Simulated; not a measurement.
# A convergence test on GaS (P6_3/mmc): k mesh of the density

Aim: see how gap, energy and time of GaS (P6_3/mmc) follow the k mesh of the density.

Calculated with an electronic-structure code; DFT, PBE, plane waves, PAW.

## Step 1: Starting point

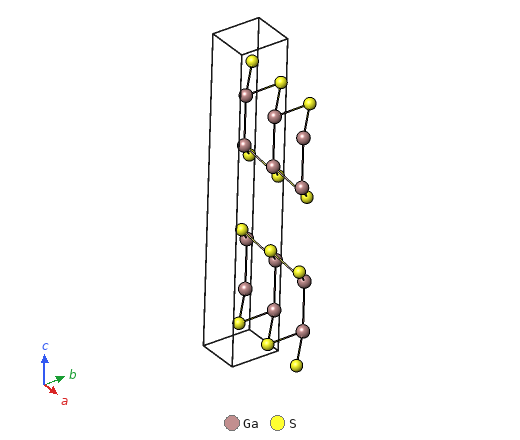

Start, viewed slightly off an axis; gallium pink, sulfur yellow. 3×1×1 cells are drawn.

Coordinates:

```cif
data_structure
_symmetry_space_group_name_H-M 'P 1'
_symmetry_Int_Tables_number 1
_cell_length_a 3.5850
_cell_length_b 3.5850
_cell_length_c 15.5000
_cell_angle_alpha 90.000
_cell_angle_beta 90.000
_cell_angle_gamma 120.000
_cell_volume 172.52
loop_
_atom_site_label
_atom_site_type_symbol
_atom_site_fract_x
_atom_site_fract_y
_atom_site_fract_z
_atom_site_occupancy
Ga1 Ga 0.33333 0.66667 0.17000 1
Ga2 Ga 0.66667 0.33333 0.67000 1
Ga3 Ga 0.33333 0.66667 0.33000 1
Ga4 Ga 0.66667 0.33333 0.83000 1
S5 S 0.33333 0.66667 0.60000 1
S6 S 0.66667 0.33333 0.10000 1
S7 S 0.33333 0.66667 0.90000 1
S8 S 0.66667 0.33333 0.40000 1
```

The cell and positions come from the Crystallography Open Database and are kept as given unless a step says otherwise. The default PAW set here is soft_2. Its files were made with PBE.

## Step 2: k mesh of the density: 3×3×1

The input, input.yaml:

```yaml
crystal:
  lattice:
    - [3.585, 0.0, 0.0]
    - [-1.7925, 3.1047010726, 0.0]
    - [0.0, 0.0, 15.5]
  atoms:
    - { symbol: Ga, position: [0.3333333333, 0.6666666667, 0.17] }
    - { symbol: Ga, position: [0.6666666667, 0.3333333333, 0.67] }
    - { symbol: Ga, position: [0.3333333333, 0.6666666667, 0.33] }
    - { symbol: Ga, position: [0.6666666667, 0.3333333333, 0.83] }
    - { symbol: S, position: [0.3333333333, 0.6666666667, 0.6] }
    - { symbol: S, position: [0.6666666667, 0.3333333333, 0.1] }
    - { symbol: S, position: [0.3333333333, 0.6666666667, 0.9] }
    - { symbol: S, position: [0.6666666667, 0.3333333333, 0.4] }
kpoints:
  mp_grid: { grid: [3, 3, 1] }
  band_path:
    path:
      - [0.0, 0.0, 0.0]
      - [0.5, 0.0, 0.0]
      - [0.33333333, 0.33333333, 0.0]
      - [0.0, 0.0, 0.5]
      - [0.5, 0.0, 0.5]
      - [0.33333333, 0.33333333, 0.5]
    npoints: 1
hamiltonian:
  xc: pbe
scf:
  occupations: { method: fixed }
  n_extra_bands: 6
output:
  eigenvalues: true
```

Command:

```console
dft run input.yaml --threads 3 --pin off --max-ram 92160MiB --backend cuda --events-out ev --progress --plain --runs-dir out --devices 1 --max-vram 13GiB
```

Numbers of over 12 decimals in the logs are rounded to 6 here.

Log:

```text
scf.n_extra_bands = 6 over 38 filled bands (N_el = 76.0): the run solves 44 bands
GPUs: using 1 of 1 available (devices: 1).
Engine: dft, x86_64-unknown-linux-gnu
Pseudopotentials: kind: paw
Pseudopotential: Ga, paw, valence charge 13, recommended cutoff 420 eV (normal), Ga.paw
Pseudopotential: S, paw, valence charge 6, recommended cutoff 420 eV (normal), S.paw
Functional definition: PBE
  parameter kappa = 0.804
  parameter beta = 0.066725
  exchange = pbe_x(kappa = kappa, mu = beta*pi^2/3)
  correlation = pbe_c(beta = beta)
device memory: the entry about to start is reckoned to put 3.2 GiB on a device that reports 71.1 GiB free (of which the cap on the GPU budget leaves the run 13.0 GiB)
GPU FFT provider: cuFFT
GPU libraries: cuBLAS 13.8.2, cuFFT 12.4.0, cuSOLVER 12.3.4
Crystal: 8 atoms, lattice volume = 172.520 Å³
Basis set: ecut = 420 eV, 3333 PW (Γ)
Bands: 44, of which v1, the nominal top of the filled ones, is band 38 counted from 1 (37 counted from 0)
Symmetry: 24 space group operations
Space group: P63/mmc (ITA 194), of the structure as read, at distance tolerance 5.6e-5 Å
k-points: 3 of 9
Non-local potential: Ga, projectors of the file, l = 0: 2, l = 1: 2, l = 2: 3, l = 3: 1
Non-local potential: S, projectors of the file, l = 0: 2, l = 1: 2, l = 2: 2
PAW form: soft (Blöchl's): semilocal exchange-correlation on the pseudo side does not see the compensation charge
PAW one-centre angular grid: Ga, 590 points (default); XC on 64 Gauss nodes
PAW one-centre angular grid: S, 110 points (default); XC on 64 Gauss nodes
Initial density: superposition of atomic densities (neutral atoms: chi_scale 0, normalization atom), corrected by the library's trained network
Initial wavefunctions: pseudopotential atomic-orbital guess
GPU buffer pool allocated for 62208 grid points (all kernels)
GPU transforms: local potential and band sums: pruned to the plane-wave sphere, on 24×24×108
Functional: x = pbe(κ = 0.804, μ = 0.219515), c = pbe(β = 0.066725)
SCF iter   1: F=—  HF=-18744.655895 eV  |F-HF|=—  |Δ(HF+E_count)|=         —  Δρ=2.95e-3  dr2=2.19e-2  ethr=1.77e-3  ⟨swp⟩=4.7  Hψ=452  notcnv=0  defer=12
preconditioner: auto → Resta (q_TF=auto, 2.380 Å⁻¹)  ε∞=4.3  [insulator: Δε(μ)=1.632 eV  Ē_g=13.527 eV  n_scr=52 (ndim 8)  ℏωp=24.6 eV  f_vac=0.035  ε∞_Penn≈4.3]
SCF iter   2: F=—  HF=-18744.652519 eV  |F-HF|=—  |Δ(HF+E_count)|=   3.38e-3  Δρ=1.40e-3  dr2=3.16e-3  ethr=2.89e-5  ⟨swp⟩=2.0  Hψ=231  notcnv=0  defer=12
SCF iter   3: F=—  HF=-18744.653091 eV  |F-HF|=—  |Δ(HF+E_count)|=   5.72e-4  Δρ=5.24e-4  dr2=5.21e-4  ethr=4.16e-6  ⟨swp⟩=3.0  Hψ=186  notcnv=0  defer=12
SCF iter   4: F=—  HF=-18744.653440 eV  |F-HF|=—  |Δ(HF+E_count)|=   3.49e-4  Δρ=1.57e-4  dr2=4.50e-5  ethr=6.85e-7  ⟨swp⟩=2.0  Hψ=245  notcnv=0  defer=12
SCF iter   5: F=—  HF=-18744.653609 eV  |F-HF|=—  |Δ(HF+E_count)|=   1.69e-4  Δρ=7.99e-5  dr2=9.76e-6  ethr=5.92e-8  ⟨swp⟩=2.0  Hψ=240  notcnv=0  defer=8
SCF iter   6: F=—  HF=-18744.653625 eV  |F-HF|=—  |Δ(HF+E_count)|=   1.55e-5  Δρ=1.84e-5  dr2=6.89e-7  ethr=1.28e-8  ⟨swp⟩=2.0  Hψ=240  notcnv=0  defer=8
SCF iter   7: F=-18744.653627 eV  HF=-18744.653626 eV  |F-HF|=9.71e-8  |Δ(HF+E_count)|=   1.69e-6  Δρ=3.83e-6  dr2=3.64e-8  ethr=1.32e-10  ⟨swp⟩=8.7  Hψ=512  notcnv=0
SCF 1 converged in 7 iterations: F = -18744.653627 eV  dr2 = 3.64e-8
[...]
device memory: the entry about to start is reckoned to put 2.4 GiB on a device that reports 72.3 GiB free (of which the cap on the GPU budget leaves the run 13.0 GiB)
NSCF: frozen V_eff on 6 k-points
SCF converged after 7 iterations
Free energy (F): -18744.653627 eV
Harris-Foulkes:  -18744.653626 eV  (|F-HF|=9.71e-8)
Internal energy: -18744.653627 eV  (E = F + TS)
E sigma→0 (E₀):  -18744.653627 eV
Fermi energy:    6.406456 eV
--- Per-component energies (eV) ---
  E_band       = -312.845396
  E_kinetic    = 892.166898
  E_local      = -9995.728945  (includes V_loc(G=0)·N_el)
  E_nonlocal   = 1815.727526
  E_hartree    = 4612.840464
  E_xc         = -664.248980
  E_vxc        = -580.957793  (∫ρ·V_xc dr)
  E_paw        = -10359.637365  (= ΣΔE_a)
  E_vpaw       = -1669.732688  (= ΣTr[D̂ρ^β])
  E_aug_tail   = -0.000440  (compensation charges beyond the density's cutoff)
  E_ewald      = -5045.772784
  E_smearing   = -0.000000  (= −TS)
  E_closure    = -0.000000  (closes the sum)
  Σ components = -18744.653627   (vs F -18744.653627, Δ=0.00e0)
--- Band table (eV) ---
  k-point 0: bands = [... 34 lower, 4.9437, 5.0000, 5.0000, 6.4065, 8.0322, 8.7309, 9.2188, 9.4292, ... 2 higher]
  k-point 1: bands = [... 34 lower, 4.0490, 4.0815, 5.1997, 5.2933, 8.1999, 8.6543, 8.7418, 9.0497, ... 2 higher]
  k-point 2: bands = [... 34 lower, 4.0402, 4.0402, 4.4317, 4.4317, 8.1522, 8.6817, 9.5565, 9.5565, ... 2 higher]
```

Run time: 7.5 s. Hardware: 1 × NVIDIA H100 80GB HBM3 (shared by 6 runs) with 3 threads of AMD EPYC 7R13 (Zen 3), shared host; peak memory 0.91 GiB.

Reading the cycles: dr2 is the Hartree energy of the density residual (eV), the measure of convergence; HF is the Harris–Foulkes estimate of the energy, which meets the free energy F at convergence.

Numbers from this step:

```yaml
gap: 1.549 eV
valence_top_at: Γ
conduction_bottom_at: M
least_direct_gap: 1.626 eV
```

The gap is indirect, with the least direct gap 0.08 eV higher.

## Step 3: k mesh of the density: 6×6×2

input.yaml: that of step 2 with these lines changed.

```diff
@@ -15,3 +15,3 @@
 kpoints:
-  mp_grid: { grid: [3, 3, 1] }
+  mp_grid: { grid: [6, 6, 2] }
   band_path:
```

Log:

```text
[...]
GPUs: using 1 of 1 available (devices: 1).
[...]
GPU FFT provider: cuFFT
GPU libraries: cuBLAS 13.8.2, cuFFT 12.4.0, cuSOLVER 12.3.4
Crystal: 8 atoms, lattice volume = 172.520 Å³
Basis set: ecut = 420 eV, 3333 PW (Γ)
Bands: 44, of which v1, the nominal top of the filled ones, is band 38 counted from 1 (37 counted from 0)
[... 1 set-up line as in the run before ...]
[...]
k-points: 14 of 72
[...]
--- Band table (eV; the first three rows and the last of 14) ---
  k-point 0: bands = [... 34 lower, 4.9022, 4.9270, 4.9270, 6.3522, 7.9957, 8.6947, 9.1915, 9.4005, ... 2 higher]
  k-point 1: bands = [... 34 lower, 4.8969, 4.8969, 5.6258, 5.6258, 8.4362, 8.4362, 9.2779, 9.2779, ... 2 higher]
  k-point 2: bands = [... 34 lower, 4.4525, 4.5881, 5.2770, 6.1373, 9.0820, 9.3545, 9.4472, 9.7249, ... 2 higher]
  k-point 13: bands = [... 34 lower, 3.8033, 3.8033, 4.5171, 4.5171, 8.3517, 8.3517, 9.4115, 9.4115, ... 2 higher]
[key lines of the parts left out:]
SCF converged after 7 iterations
Free energy (F): -18745.455248 eV
Fermi energy:    6.352180 eV
```

Elapsed: 6.4 s, on 1 × NVIDIA H100 80GB HBM3 (shared by 6 runs) with 3 threads; peak memory 0.91 GiB; 4.1 s of CPU time.

Numbers from this step:

```
gap                  : 1.576 eV
valence top at       : Γ
conduction bottom at : M
least direct gap     : 1.643 eV
```

The gap is 1.576 eV, +0.027 eV from the run before at this level.

## Step 4: k mesh of the density: 12×12×2 (the default)

input.yaml, the sections that differ from step 3:

```yaml
kpoints:
  mp_grid: { grid: [12, 12, 2] }
  band_path:
    path:
      - [[0.0, 0.0, 0.0], [0.5, 0.0, 0.0], [0.33333333, 0.33333333, 0.0], [0.0, 0.0, 0.0], [0.0, 0.0, 0.5], [0.5, 0.0, 0.5], [0.33333333, 0.33333333, 0.5], [0.0, 0.0, 0.5]]
      - [[0.5, 0.0, 0.5], [0.5, 0.0, 0.0]]
      - [[0.33333333, 0.33333333, 0.5], [0.33333333, 0.33333333, 0.0]]
    npoints: 10
scf:
  occupations: { method: fermi_dirac, width: 0.02 }
  n_extra_bands: 6
output:
  eigenvalues: true
  write_density: true
  write_potential: true
  elf: true
  volumetric_format: npy
# crystal, hamiltonian: as in step 3
```

Log:

```text
[...]
GPUs: using 1 of 1 available (devices: 1).
[...]
GPU FFT provider: cuFFT
GPU libraries: cuBLAS 13.8.2, cuFFT 12.4.0, cuSOLVER 12.3.4
Crystal: 8 atoms, lattice volume = 172.520 Å³
Basis set: ecut = 420 eV, 3333 PW (Γ)
Bands: 44, of which v1, the nominal top of the filled ones, is band 38 counted from 1 (37 counted from 0)
[... 1 set-up line as in the run before ...]
[...]
k-points: 38 of 288
[...]
--- Band table (eV; the first three rows and the last of 38) ---
  k-point 0: bands = [... 34 lower, 4.9008, 4.9241, 4.9241, 6.3503, 7.9944, 8.6933, 9.1905, 9.3995, ... 2 higher]
  k-point 1: bands = [... 34 lower, 4.8940, 4.8940, 5.6242, 5.6242, 8.4349, 8.4349, 9.2769, 9.2769, ... 2 higher]
  k-point 2: bands = [... 34 lower, 4.7234, 4.8291, 5.1342, 6.3063, 8.4434, 9.0118, 9.5716, 9.7765, ... 2 higher]
  k-point 37: bands = [... 34 lower, 3.8017, 3.8017, 4.5159, 4.5159, 8.3510, 8.3510, 9.4104, 9.4104, ... 2 higher]
[key lines of the parts left out:]
SCF converged after 7 iterations
Free energy (F): -18745.469827 eV
Fermi energy:    7.129680 eV
```

Run time: 11 s. Hardware: 1 × NVIDIA H100 80GB HBM3 (shared by 6 runs) with 3 threads; peak memory 0.99 GiB; 5.2 s of CPU time.

This step gave:

* gap: 1.577 eV
* valence top at: Γ
* conduction bottom at: M
* least direct gap: 1.644 eV

The gap is 1.577 eV, +0.001 eV from the run before at this level.

## Step 5: The series

Differences are against the last row; a negative gap means that bands overlap, and a run with a band path holds that path's time. Times are wall times on 1 × NVIDIA H100 80GB HBM3 (shared by 6 runs) with 3 threads of AMD EPYC 7R13 (Zen 3), shared host, good to a factor of about two.

```tsv
k mesh of the density	gap (eV)	direct gap (eV)	gap error (eV)	energy error (meV/atom)	irreducible k	time
3×3×1	1.549	1.626	−0.028	+102.0	3	7.5 s
6×6×2	1.576	1.643	−0.001	+1.8	14	6.4 s
12×12×2	1.577	1.644	+0.000	+0.0	38	11 s
```

## Step 6: What came out

```
3×3×1   : 1.549 eV
6×6×2   : 1.576 eV
12×12×2 : 1.577 eV
```

The gap holds to 0.02 eV from 6×6×2 on. At 3×3×1 the gap is off by −0.028 eV and the energy by +102 meV/atom. The gap is read over the mesh and added points near the edges, so meshes differ mainly through the density and, for a hybrid, the exchange operator.

[Paths, hosts, dates, memory and timing lines, banners, echoed tables and standing remarks are left out of the program output.]

[Logs are printed without paths, hosts, clocks, repeated set-up lines and the standing remarks that a program may print on its own settings, such as how far it seeks lower states.]

[Runs of the session that timed out or met a known fault of the program may be left out.]

[Cells called generated may have been cut or substituted from an entry of the Crystallography Open Database or the Materials Project.]

[Hosts, paths, dates, database ids (printed as entryN), source tags and the programs' standing remarks are cut or masked in the printed files.]
